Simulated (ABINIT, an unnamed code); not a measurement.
# AlN (P6_3/mmc): G0W0 with ABINIT, start to end, part 3 of 3

How does a plane-wave GW calculation on AlN (P6_3/mmc) run from the first input to the gap?

ABINIT 10.8.3.22 (patched build); LDA and many-body steps on it, plane waves. Known limits of the many-body steps: not at the basis limit; coarse k mesh.

So far. Step 4 (Empty states on the mesh, 3×3×2 mesh, 78 bands): On this mesh the gap is 3.298 eV. Step 5 (Screening, 3×3×2 mesh, 72 bands, screening to 176.9 eV): Local fields lower ε∞ by 9 %. On a Γ-centred mesh this coarse the value itself is usually too large, while a short band sum pulls it down.

### 6. Self-energy, 3×3×2 mesh, 72 bands, screening to 176.9 eV

The self-energy is evaluated for the states that the input lists, and the levels follow from it, in one-shot runs by the linearised quasiparticle equation.

This step: G0W0 on LDA, plane waves, norm-conserving pseudopotentials.

Contents of run.abi:

```
acell 3*1.0 Angstrom
rprim 
  3.312115741816 -0.000000000004 0.000000000000
  -1.656057870905 2.868376372688 0.000000000000
  0.000000000000 0.000000000000 4.187563000000
ntypat 2
znucl 13 7
natom 4
typat 1 1 2 2
xred 
  0.333333333333 0.666666666667 0.750000000000
  0.666666666667 0.333333333333 0.250000000000
  0.333333333333 0.666666666667 0.250000000000
  0.666666666667 0.333333333333 0.750000000000
pp_dirpath "pseudos"
pseudos "Al.upf, N.upf"
ecut 36
ngkpt 3 3 2
nshiftk 1
shiftk 0 0 0
kptopt 1
chksymbreak 0
istwfk *1
occopt 1
irdwfk 1
optdriver 4
nband 72
gwcalctyp 0
ecutsigx 36
symsigma 1
nkptgw 1
kptgw 
  0.0000000000 0.0000000000 0.0000000000
bdgw 
  6 10
ecuteps 6.5
irdscr 1
ppmodel 1
indata_prefix "in"
outdata_prefix "out"
tmpdata_prefix "tmp"
```

Launch:

```bash
abinit run.abi > log
```

Numbers of over 12 decimals in the logs are rounded to 6 here.

Output:

```text
.Version 10.8.3.22 of ABINIT. v10.8.2 released Aug 2026.

 Symmetries : space group P6_3/m m c (#194); Bravais hP (primitive hexag.)
[... echo of the input left out ...]
== DATASET  1 ==================================================================
-   mpi_nproc: 1, omp_nthreads: -1 (-1 if OMP is not activated)

--- !DatasetInfo
iteration_state: {dtset: 1, }
dimensions: {natom: 4, nkpt: 6, mband: 72, nsppol: 1, nspinor: 1, nspden: 1, mpw: 2794, }
cutoff_energies: {ecut:  36.0, pawecutdg:  -1.0, }
electrons: {nelect:   1.60000000E+01, charge:   0.00000000E+00, occopt:   1.00000000E+00, tsmear:   1.00000000E-02, }

 SIGMA: Calculation of the GW corrections

 Based on a program developped by R.W. Godby, V. Olevano, G. Onida, and L. Reining.
 Incorporated in ABINIT by V. Olevano, G.-M. Rignanese, and M. Torrent.
.Using double precision arithmetic ; gwpc =  8

[... cell and pseudopotentials left out ...]
--------------------------------------------------------------------------------

 ==== K-mesh for the wavefunctions ====
 Number of points in the irreducible wedge :     6
[... list of points left out ...]
 Together with 24 symmetry operations and time-reversal symmetry
 yields    18 points in the full Brillouin Zone.

 ==== Q-mesh for screening function ====
 Number of points in the irreducible wedge :     6
[... list of points left out ...]
 Together with 24 symmetry operations and time-reversal symmetry
 yields    18 points in the full Brillouin Zone.

 vcoul_init : cutoff-mode = AUXILIARY_FUNCTION
 q-points for optical limit:   1
     1)      0.000010    0.000020    0.000030
 setmesh: FFT mesh size selected  =    36x   36x   48
          total number of points  =        62208

 Number of electrons calculated from density =   16.0000; Expected =   16.0000
 average of density, n =  0.059596
 r_s =    1.5882
 omega_plasma =   23.5486 [eV]

 === KS Band Gaps ===
  >>>> For spin  1
   Minimum direct gap =   3.2978 [eV], located at k-point      :   0.0000  0.0000  0.0000
   Fundamental gap    =   3.2978 [eV], Top of valence bands at :   0.0000  0.0000  0.0000
                                       Bottom of conduction at :   0.0000  0.0000  0.0000
 SIGMA fundamental parameters:
 PLASMON POLE MODEL  1
 number of plane-waves for SigmaX                 2763
 number of plane-waves for SigmaC and W            225
 number of plane-waves for wavefunctions          2763
 number of bands                                    72
 number of independent spin polarizations            1
 number of spinorial components                      1
 number of k-points in IBZ                           6
 number of q-points in IBZ                           6
 number of symmetry operations                      24
 number of k-points in BZ                           18
 number of q-points in BZ                           18
 number of frequencies for dSigma/dE                 9
 frequency step for dSigma/dE [eV]                0.25
 number of omega for Sigma on real axis              0
 max omega for Sigma on real axis  [eV]           0.00
 zcut for avoiding poles [eV]                     0.10

 EPSILON^-1 parameters (SCR file):
 dimension of the eps^-1 matrix on file            225
 dimension of the eps^-1 matrix used               225
 number of plane-waves for wavefunctions          2763
 number of bands                                    72
 number of q-points in IBZ                           6
 number of frequencies                               2
 number of real frequencies                          1
 number of imag frequencies                          1

 matrix elements of self-energy operator (all in [eV])

 Perturbative Calculation

--- !SelfEnergy_ee
iteration_state: {dtset: 1, }
kpoint     : [   0.000,    0.000,    0.000, ]
spin       : 1
KS_gap     :    3.298
QP_gap     :    4.508
Delta_QP_KS:    1.210
data: !SigmaeeData |
     Band     E0 <VxcDFT>   SigX SigC(E0)      Z dSigC/dE  Sig(E)    E-E0       E
        6   5.877 -16.550 -20.610   3.432   0.791  -0.264 -17.047  -0.497   5.380
        7   5.877 -16.550 -20.610   3.432   0.791  -0.264 -17.047  -0.497   5.380
        8   7.479 -17.371 -20.916   3.162   0.793  -0.261 -17.674  -0.303   7.175
        9  10.777 -12.544  -7.617  -3.817   0.817  -0.224 -11.637   0.907  11.683
       10  11.740 -10.531  -5.315  -4.084   0.830  -0.205  -9.591   0.939  12.679

== END DATASET(S) ==============================================================
================================================================================

 -outvars: echo values of variables after computation  --------
           etotal      0.0000000000E+00
            nband          72
             nkpt           6
          spgroup         194
 [... the other variables as echoed above ...]

 Calculation completed.
```

Numbers from this step:

- G0W0 gap on the points computed: 4.508 eV
- starting gap on the mesh: 3.298 eV
- k of the valence top: 0, 0, 0
- k of the conduction bottom: 0, 0, 0
- Z at the valence top: 0.793
- Z at the conduction bottom: 0.817
- least direct G0W0 gap on the computed points: 4.508 eV

The gap on the mesh goes from 3.30 eV to 4.51 eV, a correction of +1.21 eV.

Limits: finite bands, cutoff and mesh; coarse k mesh. v1 is the top filled band, c1 the lowest empty one. The levels before and after the correction (eV, zero at the valence-band top of each column):

```
           conduction bottom  valence top
Kohn-Sham               3.30         0.00
     G0W0               4.51         0.00
```

```csv
,level,energy (eV)
Kohn-Sham,Γ v3-v2,-1.602
Kohn-Sham,Γ v1,0.000
Kohn-Sham,Γ c1,3.298
Kohn-Sham,Γ c2,4.261
G0W0,Γ v3-v2,-1.795
G0W0,Γ v1,0.000
G0W0,Γ c1,4.508
G0W0,Γ c2,5.504
```

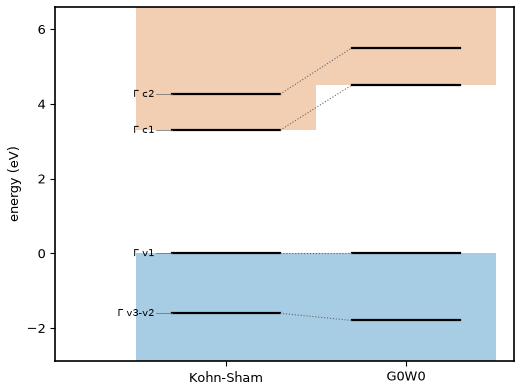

Levels before and after the correction. Shaded: valence and conduction bands.

### 8. Summary of results

```json
{"LDA gap": "3.30 eV, direct", "G0W0 gap on the mesh": "4.51 eV", "GW settings": "3×3×2 mesh, 72 bands, screening to 176.9 eV, Godby-Needs plasmon pole", "known limits": "not at the basis limit; coarse k mesh"}
```

What this shows: G0W0 moves the gap on the mesh from 3.30 eV to 4.51 eV (+1.21 eV), with Z of 0.79 and 0.82 at the edges. Local fields lower the RPA ε∞ on this mesh from 5.36 to 4.88; a Γ-centred mesh this coarse tends to raise both, most where the direct gap is narrow, while a short band sum lowers them. Only 1 of the mesh's irreducible points was corrected, so a valley elsewhere could overtake. The dearest step here is «bands along the symmetry lines». Bands and cutoff are finite, so the gap is not at the basis limit. The miss can reach some tenths of an eV and take either sign; the mesh is an error of its own. In the G0W0 run levels were corrected at 1 k point alone, so a gap called «on the mesh» is the least over those, and an edge elsewhere would be missed. The 3×3×2 mesh is coarse for this cell, which bears on the long-range parts of exchange and screening.

[Paths, hosts, dates, memory and timing lines, banners, echoed tables and standing remarks are left out of the program output.]

[Logs are printed without paths, hosts, clocks, repeated set-up lines and the standing remarks that a program may print on its own settings, such as how far it seeks lower states.]

[Runs of the session that timed out or met a known fault of the program may be left out.]

[Hosts, paths, dates, database ids (printed as entryN), source tags and the programs' standing remarks are cut or masked in the printed files.]

[G0W0 gaps are taken among the corrected bands and points alone; a level outside them can change the order at an edge.]

[Where the unnamed code stands beside ABINIT at settings called matched, ABINIT's density can come from a denser mesh and the files from another edition; pairs whose starting gaps differed by over 0.03 eV were left out, so agreement reads better than it is.]
